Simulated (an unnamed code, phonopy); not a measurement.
# NaF (Villiaumite): free energy at 300 K against volume, fitted and tested on a withheld row

System: NaF (Villiaumite), 1 Na and 1 F in the cell, space group Fm-3m. From the study “How NaF (Villiaumite, Fm-3m) expands on warming”.

Method: DFT PBEsol, scalar-relativistic, plane waves, PAW (unnamed code).

The table, with one value held back:

```
volume (Å³/atom)  free energy at 300 K (meV/atom)
          12.402                                ?
          12.589                             7.37
          12.759                             6.61
          13.127                             6.96
          13.505                             9.74
          13.893                            14.72
          14.293                            21.66
```

Q: Choose a law, fit it, and give the withheld free energy at 300 K (volume = 12.402 Å³/atom).

**Law.** Energy against volume follows the Birch–Murnaghan form, which is a polynomial in the Eulerian strain: third order, a cubic in t = (V/13.127)^(−2/3) − 1. In symbols, E = c0 + c1 t + c2 t² + c3 t³, with free energy at 300 K in meV/atom.

**Fit.** Least squares on 6 rows gives c0 = 6.9571, c1 = -85.1347, c2 = 3446.03 and c3 = 2823.78.

```
volume (Å³/atom)          t  computed     fit  computed − fit
          12.589   0.028291      7.37   7.371          -0.001
          12.759   0.019137      6.61   6.610           0.000
          13.127          0      6.96   6.957           0.003
          13.505  -0.018748      9.74   9.746          -0.006
          13.893  -0.037103     14.72  14.716           0.004
          14.293  -0.055153     21.66  21.661          -0.001
```

The slope vanishes at t = 0.01217, so the minimum lies at V = 13.127 × (1 + t)^(−3/2) = 12.89 Å³/atom. There B = V d²E/dV² = (4/9)(1 + t)² (d²E/dt²) / V = 40.2 GPa.

**Prediction.** At volume = 12.402 Å³/atom, t = 0.038602, so the law predicts 8.968 meV/atom. The computed value is 8.94 meV/atom, 0.028 below the prediction. The row lies beyond the fitted rows, so this is an extrapolation. The miss is 8.7 times the rms residual of the fit, 0.003.

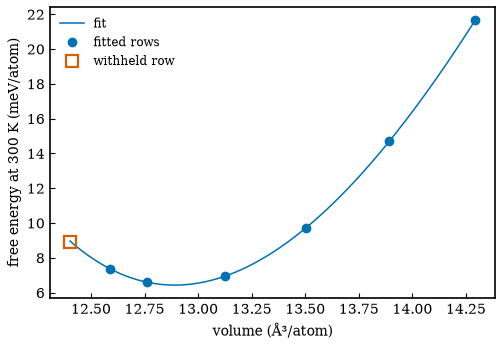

The rows, the fitted law and the withheld row.

Measured cost of this study's runs, whether or not they are used above (unnamed code, PBEsol, NaF, 2 atoms), all on 8 threads of Arm Neoverse V2, shared host:

| run | k-mesh | cutoff | q-mesh | runs | wall time |
| --- | --- | --- | --- | --- | --- |
| SCF | 6×6×6 | 420 eV | – | 1 | 0.22 s |
| cell relaxation | 8×8×8 | 420 eV | – | 2 | 0.72 to 0.78 s each |
| cell relaxation | 8×8×8 | 550 eV | – | 1 | 0.49 s |
| DFPT phonons and thermal expansion | 8×8×8 | 550 eV | 4×4×4 | 1 | 3.4 min |
| DFPT phonons and thermal expansion | 12×12×12 | 487.2 eV | 4×4×4 | 1 | 6.8 min |

[Logs are printed without paths, hosts, clocks, repeated set-up lines and the standing remarks that a program may print on its own settings, such as how far it seeks lower states.]

[Hosts, paths, dates, database ids (printed as entryN), source tags and the programs' standing remarks are cut or masked in the printed files.]

[A step with changed settings may run another functional than the one named; its input shows which.]
